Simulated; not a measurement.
# BW: one candidate structure

Aim: relax BW from this start, structure listed in a database for this formula (Cmcm, No. 63), and see where it ends.

Computed with an electronic-structure code (DFT PBE, scalar-relativistic, plane waves, PAW, unless a step's input says otherwise).

### 1 The starting structure

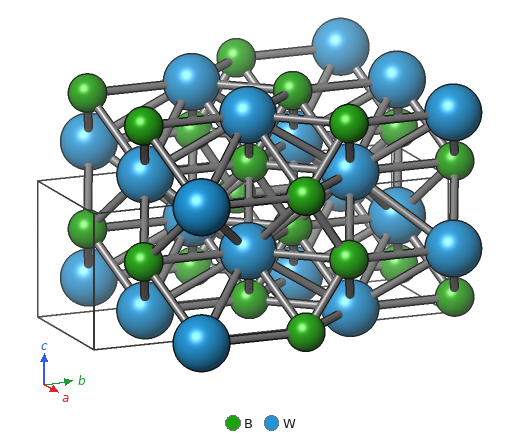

The starting structure, seen slightly off an axis (boron green, tungsten blue). 2×1×2 cells are drawn. The cell drawn here is the conventional one.

As a file:

```xyz
4
Lattice="1.5809 -4.2411 0.0000 1.5809 4.2411 0.0000 0.0000 0.0000 3.0951" Properties=species:S:1:pos:R:3 pbc="T T T"
B     1.5809   -0.5176    0.7738
B     1.5809    0.5176    2.3213
W     1.5809   -3.0145    0.7738
W     1.5809    3.0145    2.3213
```

### 2 Probe: one point at the start

File input.yaml:

```yaml
crystal:
  lattice:
    - [1.58090606, -4.24111568, 0.0]
    - [1.58090606, 4.24111568, 0.0]
    - [0.0, 0.0, 3.0951265]
  atoms:
    - { symbol: B, position: [0.56102184, 0.43897816, 0.25] }
    - { symbol: B, position: [0.43897816, 0.56102184, 0.75] }
    - { symbol: W, position: [0.85538523, 0.14461477, 0.25] }
    - { symbol: W, position: [0.14461477, 0.85538523, 0.75] }
basis:
  ecutwfc: 420
kpoints:
  mp_grid: { grid: [6, 6, 6] }
hamiltonian:
  xc: pbe
scf:
  occupations: { method: gaussian, width: 0.1 }
  lower_state_search: "off"
output:
  forces: true
  stress: true
  eigenvalues: true
```

Run with:

```console
$ dft run input.yaml --threads 1 --pin off --max-ram 2560MiB --backend cpu --events-out ev --progress --plain --runs-dir out
```

The log of the run:

```text
[... 32 lines left out ...]
SCF 1 converged in 6 iterations: F = -21082.921131 eV  dr2 = 3.29e-10
SCF converged after 6 iterations
Free energy (F): -21082.921131 eV
Harris-Foulkes:  -21082.921131 eV  (|F-HF|=2.55e-11)
Internal energy: -21082.910370 eV  (E = F + TS)
E sigma→0 (E₀):  -21082.915750 eV
Entropy (-TS):   -0.010761 eV (-2.690 meV/atom)
Fermi energy:    21.778347 eV
--- Per-component energies (eV) ---
  E_band       = -124.563414
  E_kinetic    = 1006.829802
  E_local      = -1287.472332  (includes V_loc(G=0)·N_el)
  E_nonlocal   = 22.178830
  E_hartree    = 474.570261
  E_xc         = -601.958450
  E_vxc        = -558.966252  (∫ρ·V_xc dr)
  E_paw        = -17282.676873  (= ΣΔE_a)
  E_vpaw       = -256.273890  (= ΣTr[D̂ρ^β])
  E_aug_tail   = -0.000127  (compensation charges beyond the density's cutoff)
  E_ewald      = -3414.381481
  E_smearing   = -0.010761  (= −TS)
  E_closure    = 0.000000  (closes the sum)
  Σ components = -21082.921131   (vs F -21082.921131, Δ=0.00e0)
--- Forces (eV/Å), atoms counted from 1 ---
  atom   1  B      0.00000000     0.00321141     0.00000000
  atom   2  B      0.00000000    -0.00321141     0.00000000
  atom   3  W      0.00000000     0.04664572     0.00000000
  atom   4  W      0.00000000    -0.04664572     0.00000000
  max |Σ_I F_I| component: 6.94e-18 eV/Å
--- Stress (GPa, compression-positive) ---
        3.484271       0.000000       0.000000
        0.000000       5.173594       0.000000
        0.000000       0.000000       3.188868
  P = ⅓ Tr σ = 3.9489 GPa (39.489 kbar)
--- Band table (eV; the first three rows and the last of 52) ---
  k-point 0: bands = ["-52.8112", "-52.7058", "-17.5034", "-17.1337", "-17.1238", "-16.9072", "-16.7237", "-16.6993", "7.5437", "12.7471", "16.2441", "16.6951", "17.0479", "17.2041", "18.9476", "20.4628", "21.0296", "21.7564", "22.9267", "22.9467", "23.9968"]
  k-point 1: bands = ["-52.8010", "-52.7097", "-17.4478", "-17.1806", "-17.1104", "-16.9139", "-16.8274", "-16.7410", "8.0108", "13.1717", "15.2359", "16.7585", "17.0484", "17.5694", "18.4361", "19.3013", "21.0627", "22.2691", "22.8719", "23.1282", "23.8937"]
  k-point 2: bands = ["-52.7755", "-52.7227", "-17.3124", "-17.2740", "-17.0526", "-17.0339", "-16.9387", "-16.8637", "9.2722", "13.0402", "14.4767", "16.3886", "17.1434", "17.5922", "17.7434", "17.9100", "22.1626", "23.3552", "23.4112", "23.7580", "24.4106"]
  k-point 51: bands = ["-52.7459", "-52.7459", "-17.5452", "-17.5452", "-16.9885", "-16.9885", "-16.7534", "-16.7534", "11.1403", "11.1403", "15.7731", "15.7731", "17.7955", "17.7955", "18.4522", "18.4522", "20.6129", "20.6129", "21.7712", "21.7712", "24.2960"]
```

Run time: 2 s. Hardware: 1 thread of Arm Neoverse V2, shared host; peak memory 0.32 GiB.

From the probe: pressure 3.9 GPa, largest force 0.05 eV/Å, gap on this mesh none (metal). By this gap the next run takes a mesh of 16×16×16.

### 3 Full relaxation

Edit input.yaml of step 2 so:

```diff
@@ -13,3 +13,3 @@
 kpoints:
-  mp_grid: { grid: [6, 6, 6] }
+  mp_grid: { grid: [16, 16, 16] }
 hamiltonian:
@@ -18,3 +18,2 @@
   occupations: { method: gaussian, width: 0.1 }
-  lower_state_search: "off"
 output:
@@ -23 +22,6 @@
   eigenvalues: true
+relax:
+  adjacent_minimum: "off"
+  f_tol: 0.01
+  max_steps: 80
+  cell: { stress_tol: 0.05 }
```

Run with:

```console
$ dft run input.yaml --threads 1 --pin off --max-ram 2560MiB --backend cpu --events-out ev --progress --plain --runs-dir out
```

The log of the run:

```text
Warning: RAYON_NUM_THREADS=1 ignored (pool sized by the plan → 1); use --threads N
Engine: dft, aarch64-unknown-linux-gnu
Pseudopotentials: kind: paw
Pseudopotential: B, paw, valence charge 3, recommended cutoff 420 eV (normal), B.paw
Pseudopotential: W, paw, valence charge 14, recommended cutoff 420 eV (normal), W.paw
Functional definition: PBE
  parameter kappa = 0.804
  parameter beta = 0.06672455060314922
  exchange = pbe_x(kappa = kappa, mu = beta*pi^2/3)
  correlation = pbe_c(beta = beta)
Crystal: 4 atoms, lattice volume = 41.504 Å³
Basis set: ecut = 420 eV, 813 PW (Γ), exchange–correlation on 64×64×48 points (8 copies of the dense FFT grid, shifted against one another)
Bands: 21, of which v1, the nominal top of the filled ones, is band 17 counted from 1 (16 counted from 0)
Symmetry: 8 space group operations
Space group: Cmcm (ITA 63), of the structure as read, at distance tolerance 3.5e-5 Å
k-points: 657 of 4096
Non-local potential: B, projectors of the file, l = 0: 2, l = 1: 2, l = 2: 1
Non-local potential: W, projectors of the file, l = 0: 3, l = 1: 2, l = 2: 2, l = 3: 1
PAW form: soft (Blöchl's): semilocal exchange-correlation on the pseudo side does not see the compensation charge
PAW one-centre angular grid: B, 110 points (default); XC on 64 Gauss nodes
PAW one-centre angular grid: W, 590 points (default); XC on 64 Gauss nodes
Initial density: superposition of atomic densities (neutral atoms: chi_scale 0, normalization atom), corrected by the library's trained network
Initial wavefunctions: pseudopotential atomic-orbital guess
Functional: x = pbe(κ = 0.804, μ = 0.2195149727645171), c = pbe(β = 0.06672455060314922)
SCF iter   1: F=—  HF=-21082.912756 eV  |F-HF|=—  |Δ(HF+E_count)|=         —  Δρ=4.10e-3  dr2=6.15e-3  ethr=1.77e-3  ⟨swp⟩=5.2  Hψ=64227  notcnv=0
preconditioner: auto → Kerker (q_TF=auto, 2.639 Å⁻¹)  [metal: Δε(μ)=0.003 eV  Ē_g=7.518 eV  σ=0.100 eV  W_gap=0.02  n_scr=12 (ndim 8)  ℏωp=24.5 eV  f_vac=0.000  D(μ)=1.62/eV (n_scr^D=12)]
SCF iter   2: F=—  HF=-21082.911920 eV  |F-HF|=—  |Δ(HF+E_count)|=   8.36e-4  Δρ=2.12e-3  dr2=1.34e-3  ethr=1.81e-5  ⟨swp⟩=1.0  Hψ=19081  notcnv=0
SCF iter   3: F=—  HF=-21082.911815 eV  |F-HF|=—  |Δ(HF+E_count)|=   1.05e-4  Δρ=3.51e-4  dr2=2.83e-5  ethr=3.93e-6  ⟨swp⟩=2.0  Hψ=18668  notcnv=0
SCF iter   4: F=—  HF=-21082.911815 eV  |F-HF|=—  |Δ(HF+E_count)|=   6.32e-8  Δρ=4.49e-5  dr2=4.92e-7  ethr=8.32e-8  ⟨swp⟩=2.5  Hψ=20921  notcnv=0
iter 5 did not close the SCF: its close was put off for the readings that it lacked (scf_convergence_deferred on its scf_iter line)
SCF iter   5: F=-21082.911815 eV  HF=-21082.911815 eV  |F-HF|=7.42e-10  |Δ(HF+E_count)|=   4.12e-8  Δρ=6.67e-6  dr2=1.16e-8  ethr=1.45e-9  ⟨swp⟩=2.3  Hψ=20372  notcnv=0
SCF iter   6: F=-21082.911815 eV  HF=-21082.911815 eV  |F-HF|=1.46e-11  |Δ(HF+E_count)|=  5.71e-10  Δρ=9.80e-7  dr2=2.40e-10  ethr=3.42e-11  ⟨swp⟩=3.0  Hψ=48511  notcnv=0
SCF 1 converged in 6 iterations: F = -21082.911815 eV  dr2 = 2.40e-10
relax step   1: F+E_penalty+E_count = -21082.91181500 eV  Δ(F+E_penalty+E_count) = +0.000e0 eV  max|allowed force component| = 3.474e-2 eV/Å  Δτ_max = 0.0000 Å  P = +3.858 GPa  Ω = 41.504 Å³  (6 SCF iters, dr2 threshold 1.00e-7 eV, accepted)
Crystal: 4 atoms, lattice volume = 42.338 Å³
Basis set: ecut = 420 eV, 825 PW (Γ), exchange–correlation on 64×64×48 points (8 copies of the dense FFT grid, shifted against one another)
Initial density: handed on by an earlier stage of this run
Initial wavefunctions: those handed on with the density
iter 1 solved again at ethr=9.72e-6 eV; its pass at ethr=3.10e-3 eV (dr2=3.31e-3 eV) is discarded
SCF iter   1: F=—  HF=-21082.913042 eV  |F-HF|=—  |Δ(HF+E_count)|=         —  Δρ=2.32e-3  dr2=3.44e-3  ethr=9.72e-6  ⟨swp⟩=1.8  Hψ=76831  notcnv=0
preconditioner: auto → Kerker (q_TF=auto, 2.630 Å⁻¹)  [metal: Δε(μ)=0.002 eV  Ē_g=7.387 eV  σ=0.100 eV  W_gap=0.01  n_scr=12 (ndim 8)  ℏωp=24.2 eV  f_vac=0.000  D(μ)=1.74/eV (n_scr^D=12)]
SCF iter   2: F=—  HF=-21082.912341 eV  |F-HF|=—  |Δ(HF+E_count)|=   7.01e-4  Δρ=1.27e-3  dr2=9.99e-4  ethr=9.72e-6  ⟨swp⟩=2.0  Hψ=17620  notcnv=0
SCF iter   3: F=—  HF=-21082.912056 eV  |F-HF|=—  |Δ(HF+E_count)|=   2.85e-4  Δρ=1.45e-4  dr2=9.52e-6  ethr=2.94e-6  ⟨swp⟩=2.0  Hψ=19585  notcnv=0
SCF iter   4: F=—  HF=-21082.912053 eV  |F-HF|=—  |Δ(HF+E_count)|=   3.11e-6  Δρ=2.25e-5  dr2=2.00e-7  ethr=2.80e-8  ⟨swp⟩=2.0  Hψ=19889  notcnv=0
iter 5 did not close the SCF: its close was put off for the readings that it lacked (scf_convergence_deferred on its scf_iter line)
SCF iter   5: F=-21082.912053 eV  HF=-21082.912053 eV  |F-HF|=1.59e-9  |Δ(HF+E_count)|=   2.37e-8  Δρ=3.51e-6  dr2=4.34e-9  ethr=5.90e-10  ⟨swp⟩=2.2  Hψ=20792  notcnv=0
SCF iter   6: F=-21082.912053 eV  HF=-21082.912053 eV  |F-HF|=1.09e-11  |Δ(HF+E_count)|=  3.75e-10  Δρ=4.56e-7  dr2=5.19e-11  ethr=1.28e-11  ⟨swp⟩=1.6  Hψ=39911  notcnv=0
the search or the solves at the SCF's close seem to have found levels that the self-consistency loop had missed (the run counts 1). By its estimate they hold under 1e-12 electrons; where the run keeps them, the occupations were computed again with them
SCF 2 converged in 6 iterations: F = -21082.912053 eV  dr2 = 5.19e-11
relax step   2: F+E_penalty+E_count = -21082.91205313 eV  Δ(F+E_penalty+E_count) = -2.381e-4 eV  max|allowed force component| = 1.477e-1 eV/Å  Δτ_max = 0.0062 Å  P = -2.819 GPa  Ω = 42.338 Å³  energy of the carried Pulay correction = -8.422e-4 eV  (6 SCF iters, dr2 threshold 4.00e-7 eV, accepted)
Crystal: 4 atoms, lattice volume = 41.967 Å³
iter 1 solved again at ethr=1.83e-6 eV; its pass at ethr=3.10e-3 eV (dr2=6.24e-4 eV) is discarded
SCF iter   1: F=—  HF=-21082.917172 eV  |F-HF|=—  |Δ(HF+E_count)|=         —  Δρ=1.09e-3  dr2=6.36e-4  ethr=1.83e-6  ⟨swp⟩=2.0  Hψ=76859  notcnv=0
preconditioner: auto → Kerker (q_TF=auto, 2.634 Å⁻¹)  [metal: Δε(μ)=0.003 eV  Ē_g=7.460 eV  σ=0.100 eV  W_gap=0.02  n_scr=12 (ndim 8)  ℏωp=24.3 eV  f_vac=0.000  D(μ)=1.64/eV (n_scr^D=12)]
SCF iter   2: F=—  HF=-21082.917036 eV  |F-HF|=—  |Δ(HF+E_count)|=   1.36e-4  Δρ=5.93e-4  dr2=1.88e-4  ethr=1.83e-6  ⟨swp⟩=2.4  Hψ=18759  notcnv=0
SCF iter   3: F=—  HF=-21082.916979 eV  |F-HF|=—  |Δ(HF+E_count)|=   5.70e-5  Δρ=1.07e-4  dr2=8.98e-6  ethr=5.53e-7  ⟨swp⟩=2.0  Hψ=19325  notcnv=0
SCF iter   4: F=-21082.916976 eV  HF=-21082.916976 eV  |F-HF|=7.69e-8  |Δ(HF+E_count)|=   2.75e-6  Δρ=1.65e-5  dr2=1.28e-7  ethr=1.18e-9  ⟨swp⟩=4.5  Hψ=67028  notcnv=0
SCF 3 converged in 4 iterations: F = -21082.916976 eV  dr2 = 1.28e-7
relax step   3: F+E_penalty+E_count = -21082.91697635 eV  Δ(F+E_penalty+E_count) = -4.923e-3 eV  max|allowed force component| = 2.689e-2 eV/Å  Δτ_max = 0.0055 Å  P = -0.001 GPa  Ω = 41.967 Å³  energy of the carried Pulay correction = -4.694e-4 eV  (4 SCF iters, dr2 threshold 4.00e-7 eV, accepted)
Crystal: 4 atoms, lattice volume = 41.962 Å³
iter 1 solved again at ethr=1.43e-7 eV; its pass at ethr=3.10e-3 eV (dr2=4.87e-5 eV) is discarded
SCF iter   1: F=—  HF=-21082.917055 eV  |F-HF|=—  |Δ(HF+E_count)|=         —  Δρ=2.36e-4  dr2=4.94e-5  ethr=1.43e-7  ⟨swp⟩=2.0  Hψ=75719  notcnv=0
preconditioner: auto → Kerker (q_TF=auto, 2.634 Å⁻¹)  [metal: Δε(μ)=0.002 eV  Ē_g=7.454 eV  σ=0.100 eV  W_gap=0.01  n_scr=12 (ndim 8)  ℏωp=24.3 eV  f_vac=0.000  D(μ)=1.63/eV (n_scr^D=12)]
SCF iter   2: F=—  HF=-21082.917044 eV  |F-HF|=—  |Δ(HF+E_count)|=   1.01e-5  Δρ=1.39e-4  dr2=1.69e-5  ethr=1.43e-7  ⟨swp⟩=1.1  Hψ=14033  notcnv=0
SCF iter   3: F=—  HF=-21082.917039 eV  |F-HF|=—  |Δ(HF+E_count)|=   5.49e-6  Δρ=2.41e-5  dr2=6.76e-7  ethr=4.98e-8  ⟨swp⟩=2.0  Hψ=19257  notcnv=0
SCF iter   4: F=-21082.917039 eV  HF=-21082.917039 eV  |F-HF|=2.96e-9  |Δ(HF+E_count)|=   1.98e-7  Δρ=5.85e-6  dr2=8.68e-9  ethr=1.60e-10  ⟨swp⟩=3.6  Hψ=58641  notcnv=0
SCF 4 converged in 4 iterations: F = -21082.917039 eV  dr2 = 8.68e-9
relax step   4: F+E_penalty+E_count = -21082.91703880 eV  Δ(F+E_penalty+E_count) = -6.245e-5 eV  max|allowed force component| = 3.549e-3 eV/Å  Δτ_max = 0.0010 Å  P = +0.010 GPa  Ω = 41.962 Å³  energy of the carried Pulay correction = -4.650e-4 eV  (4 SCF iters, dr2 threshold 5.43e-8 eV, accepted)
Crystal: 4 atoms, lattice volume = 41.964 Å³
iter 1 solved again at ethr=3.20e-9 eV; its pass at ethr=3.10e-3 eV (dr2=1.09e-6 eV) is discarded
SCF iter   1: F=—  HF=-21082.917041 eV  |F-HF|=—  |Δ(HF+E_count)|=         —  Δρ=5.29e-5  dr2=1.21e-6  ethr=3.20e-9  ⟨swp⟩=2.3  Hψ=75970  notcnv=0
SCF iter   2: F=—  HF=-21082.917040 eV  |F-HF|=—  |Δ(HF+E_count)|=   1.87e-6  Δρ=2.96e-5  dr2=3.56e-7  ethr=3.20e-9  ⟨swp⟩=1.8  Hψ=16382  notcnv=0
SCF iter   3: F=—  HF=-21082.917039 eV  |F-HF|=—  |Δ(HF+E_count)|=   1.22e-7  Δρ=4.26e-6  dr2=8.52e-9  ethr=1.05e-9  ⟨swp⟩=2.0  Hψ=18793  notcnv=0
SCF iter   4: F=-21082.917039 eV  HF=-21082.917039 eV  |F-HF|=3.64e-11  |Δ(HF+E_count)|=   2.99e-9  Δρ=8.56e-7  dr2=1.86e-10  ethr=1.97e-11  ⟨swp⟩=4.8  Hψ=47056  notcnv=0
SCF 5 converged in 4 iterations: F = -21082.917039 eV  dr2 = 1.86e-10
relax step   5: F+E_penalty+E_count = -21082.91703949 eV  Δ(F+E_penalty+E_count) = -6.974e-7 eV  max|allowed force component| = 1.960e-3 eV/Å  Δτ_max = 0.0003 Å  P = -0.007 GPa  Ω = 41.964 Å³  energy of the carried Pulay correction = -4.671e-4 eV  (4 SCF iters, dr2 threshold 6.70e-9 eV, accepted)
Initial wavefunctions: pseudopotential atomic-orbital guess (no wavefunctions were taken with the density)
iter 1 solved again at ethr=2.92e-9 eV; its pass at ethr=3.10e-3 eV (dr2=9.93e-7 eV) is discarded
SCF iter   1: F=—  HF=-21082.917515 eV  |F-HF|=—  |Δ(HF+E_count)|=         —  Δρ=7.77e-5  dr2=1.04e-7  ethr=2.92e-9  ⟨swp⟩=4.0  Hψ=110724  notcnv=0
SCF iter   2: F=—  HF=-21082.917516 eV  |F-HF|=—  |Δ(HF+E_count)|=   5.20e-7  Δρ=3.99e-5  dr2=2.76e-8  ethr=3.05e-10  ⟨swp⟩=1.2  Hψ=14659  notcnv=0
SCF iter   3: F=—  HF=-21082.917516 eV  |F-HF|=—  |Δ(HF+E_count)|=   7.35e-7  Δρ=1.05e-6  dr2=1.06e-10  ethr=8.10e-11  ⟨swp⟩=2.0  Hψ=25010  notcnv=0
SCF iter   4: F=-21082.917516 eV  HF=-21082.917516 eV  |F-HF|=1.46e-11  |Δ(HF+E_count)|=  1.35e-10  Δρ=3.25e-7  dr2=1.25e-11  ethr=1.00e-12  ⟨swp⟩=5.9  Hψ=54082  notcnv=0
SCF 6 converged in 4 iterations: F = -21082.917516 eV  dr2 = 1.25e-11
relax step   6: F+E_penalty+E_count = -21082.91751628 eV  Δ(F+E_penalty+E_count) = -4.768e-4 eV  max|allowed force component| = 2.023e-3 eV/Å  Δτ_max = 0.0000 Å  P = +0.002 GPa  Ω = 41.964 Å³  stress off target by 1.26e-2 GPa  SCF on the basis re-selected at this cell (its energy is not comparable with the rows above)  (4 SCF iters)
basis re-selected at this cell: Δ(F+E_penalty+E_count) = -4.768e-4 eV, ΔP = +0.008 GPa vs the last step (what re-selecting the basis moved, of the pressure what is left beyond the Pulay correction that the steps carried, after the strain that the cell walked since its last selection, with what the two solves' SCF thresholds leave and, on support functions, any second-order correction that the steps lacked; it is no measure of the basis error at this ecutwfc). This SCF's stress stands 1.26e-2 GPa from its target on what of the cell is left free (relax.cell.stress_tol is 5.00e-2 GPa) and its largest allowed force component is 2.02e-3 eV/Å (relax.f_tol is 1.00e-2 eV/Å): within both
SCF converged after 4 iterations
Free energy (F): -21082.917516 eV
Harris-Foulkes:  -21082.917516 eV  (|F-HF|=1.46e-11)
Internal energy: -21082.909378 eV  (E = F + TS)
E sigma→0 (E₀):  -21082.913447 eV
Entropy (-TS):   -0.008139 eV (-2.035 meV/atom)
Fermi energy:    21.502228 eV
--- Per-component energies (eV) ---
  E_band       = -132.847085
  E_kinetic    = 1005.035234
  E_local      = -1302.947381  (includes V_loc(G=0)·N_el)
  E_nonlocal   = 22.020194
  E_hartree    = 478.671619
  E_xc         = -601.352168
  E_vxc        = -558.170597  (∫ρ·V_xc dr)
  E_paw        = -17282.540433  (= ΣΔE_a)
  E_vpaw       = -256.127702  (= ΣTr[D̂ρ^β])
  E_aug_tail   = -0.000125  (compensation charges beyond the density's cutoff)
  E_ewald      = -3401.796318
  E_smearing   = -0.008139  (= −TS)
  E_closure    = 0.000000  (closes the sum)
  Σ components = -21082.917516   (vs F -21082.917516, Δ=0.00e0)
--- Forces (eV/Å), atoms counted from 1 ---
  atom   1  B      0.00000000     0.00012090     0.00000000
  atom   2  B     -0.00000000    -0.00012090    -0.00000000
  atom   3  W      0.00000000    -0.00202336     0.00000000
  atom   4  W     -0.00000000     0.00202336    -0.00000000
  max |Σ_I F_I| component: 0.00e0 eV/Å
--- Stress (GPa, compression-positive) ---
        0.012633       0.000000       0.000000
        0.000000       0.004596      -0.000000
        0.000000      -0.000000      -0.012133
  P = ⅓ Tr σ = 0.0017 GPa (0.017 kbar)
--- Band table (eV; the first three rows and the last of 657) ---
  k-point 0: bands = ["-53.0942", "-52.9936", "-17.7692", "-17.4055", "-17.3962", "-17.1849", "-17.0100", "-16.9931", "7.3691", "12.5761", "16.0586", "16.4708", "16.8073", "17.0091", "18.7287", "20.1927", "20.7686", "21.4816", "22.6433", "22.6522", "23.7160"]
  k-point 1: bands = ["-53.0928", "-52.9941", "-17.7614", "-17.4049", "-17.4022", "-17.1857", "-17.0252", "-16.9987", "7.4358", "12.6395", "15.8835", "16.5245", "16.7600", "17.0827", "18.6549", "19.9958", "20.7571", "21.5588", "22.5865", "22.6774", "23.6807"]
  k-point 2: bands = ["-53.0887", "-52.9956", "-17.7384", "-17.4289", "-17.3926", "-17.1885", "-17.0686", "-17.0156", "7.6326", "12.8209", "15.4369", "16.6343", "16.6770", "17.2471", "18.4382", "19.4831", "20.7565", "21.7771", "22.5494", "22.7540", "23.6236"]
  k-point 656: bands = ["-53.0319", "-53.0319", "-17.8055", "-17.8055", "-17.2644", "-17.2644", "-17.0432", "-17.0432", "10.9584", "10.9584", "15.5414", "15.5414", "17.5647", "17.5647", "18.2436", "18.2436", "20.3482", "20.3482", "21.5115", "21.5115", "24.0131"]
--- Relaxed structure (5 steps of the walk, 5 accepted, 1 SCFs on fresh bases) ---
  F+E_penalty+E_count = -21082.91751628 eV   max|allowed force component| = 2.023e-3 eV/Å   (the final SCF, on the basis selected at the relaxed cell)
  cell:  # Å, volume = 41.9645 Å³
    - [1.5896862312778435, -4.2526636132531515, 0.0]
    - [1.5896862312778435, 4.2526636132531515, 0.0]
    - [0.0, 0.0, 3.1036976046496143]
  atoms:
    - { symbol: B, position: [0.5609338178017969, 0.439066182198203, 0.25] }
    - { symbol: B, position: [0.439066182198203, 0.5609338178017969, 0.7500000000000001] }
    - { symbol: W, position: [0.8553561624022599, 0.14464383759773997, 0.25] }
    - { symbol: W, position: [0.14464383759773997, 0.8553561624022599, 0.7500000000000001] }
```

It took 2.3 min on 1 thread of Arm Neoverse V2, shared host; peak memory 0.73 GiB.

Step by step:

| step | E - E(step 1) (eV/cell) | largest force component (eV/Å) | pressure (GPa) | volume (Å³) |
| --- | --- | --- | --- | --- |
| 1 | 0.0000 | 0.0347 | 3.86 | 41.50 |
| 2 | -0.0002 | 0.1477 | -2.82 | 42.34 |
| 3 | -0.0052 | 0.0269 | 0.00 | 41.97 |
| 4 | -0.0052 | 0.0035 | 0.01 | 41.96 |
| 5 | -0.0052 | 0.0020 | -0.01 | 41.96 |
| 6 | -0.0057 | 0.0020 | 0.00 | 41.96 |

Step 1 is the start. Step 6 repeats the geometry before it on a plane-wave basis chosen anew for that cell, so its energy need not be comparable with the rows above.

Lengths and angles in the start's conventional setting:

|  | before | after | change |
| --- | --- | --- | --- |
| a (Å) | 3.162 | 3.179 | +0.6 % |
| b (Å) | 8.482 | 8.505 | +0.3 % |
| c (Å) | 3.095 | 3.104 | +0.3 % |
| volume (Å³/atom) | 10.38 | 10.49 | +1.1 % |
| shortest distance (Å) | 1.862 | 1.866 | +0.2 % |
| space group (0.01 Å) | Cmcm | Cmcm | same |

The run keeps the 8 symmetry operations of the start, so it could not have lowered the symmetry.

(Part 1 of 2 ends here.)
